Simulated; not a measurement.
# How the atoms of TaS₂ vibrate

TaS₂, trigonal, space group R3m (No. 160). Drawn are three of the zone-centre modes. The arrows give direction and relative size of each atom's displacement. Modes computed with PBEsol, with spin–orbit coupling by linear response (a plane-wave cutoff of 420 eV and 18 × 18 × 18 k-points), at the computed lattice constants.

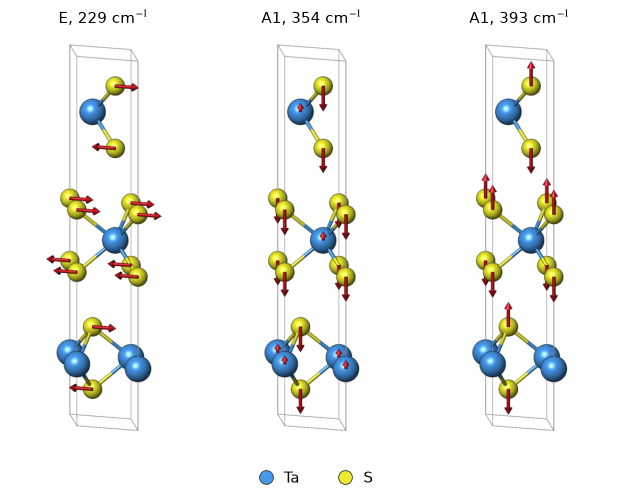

- The E mode at 229 cm⁻¹ is twofold, so the motion can also point elsewhere; in it only S atoms move.
- The A1 mode at 354 cm⁻¹: S has 74 % of the kinetic energy.
- The A1 mode at 393 cm⁻¹: the Ta atom stays at rest and the S atoms move.

This is not the usual form of TaS₂, which has the space group P6₃/mmc.

Measured cost: 38 min on 8 threads of Intel Xeon at 2.70GHz, shared host (DFPT phonons, PBEsol, spin-orbit, TaS2, 3 atoms, k-mesh 18×18×18, cutoff 420 eV).
